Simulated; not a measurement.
# Direct or indirect: NaH (Fm-3m)

```
CELL_PARAMETERS angstrom
0.00000 2.44000 2.44000
2.44000 0.00000 2.44000
2.44000 2.44000 0.00000
ATOMIC_POSITIONS crystal
Na 0.00000 0.00000 0.00000
H 0.50000 0.50000 0.50000
```

Method: PBE, independent particles, without spin-orbit coupling, line width 0.15 eV (Gaussian). The band structure gives a fundamental gap of 3.71 eV. The spectrum of vertical transitions near the edge:

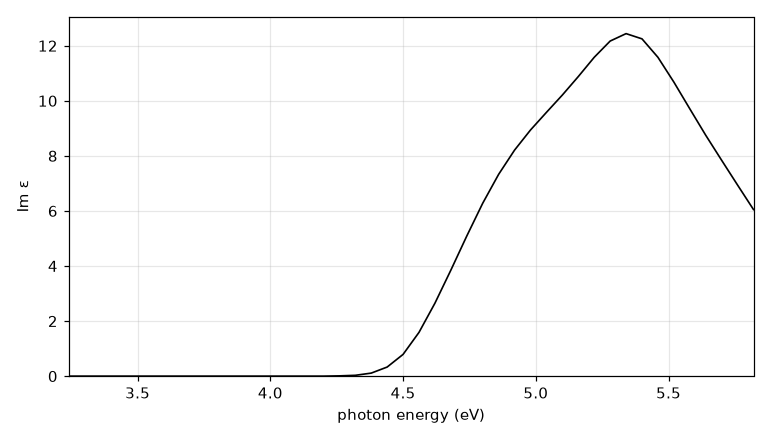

Question: Is the gap direct or indirect, and about where do vertical transitions set in?

Answer: Indirect, by the band path, whose least direct gap is 4.56 eV. The curves fit this: they stay near zero above 3.71 eV and rise only from about 4.6 eV, though a forbidden direct transition would look alike. Lines are broadened by 0.15 eV, which spreads the edge, and phonons, which would give weak absorption from the fundamental gap up, are left out.

What the underlying runs cost (PBE, NaH, 2 atoms, k-mesh 8×8×8, cutoff 420 eV), all on 4 threads of Arm Neoverse V1, shared host:

| run | dense mesh | wall time |
| --- | --- | --- |
| SCF and bands | – | 0.41 s |
| SCF and optical response | 12×12×12 | 2.3 s |

[Logs are printed without paths, hosts, clocks, repeated set-up lines and the standing remarks that a program may print on its own settings, such as how far it seeks lower states.]
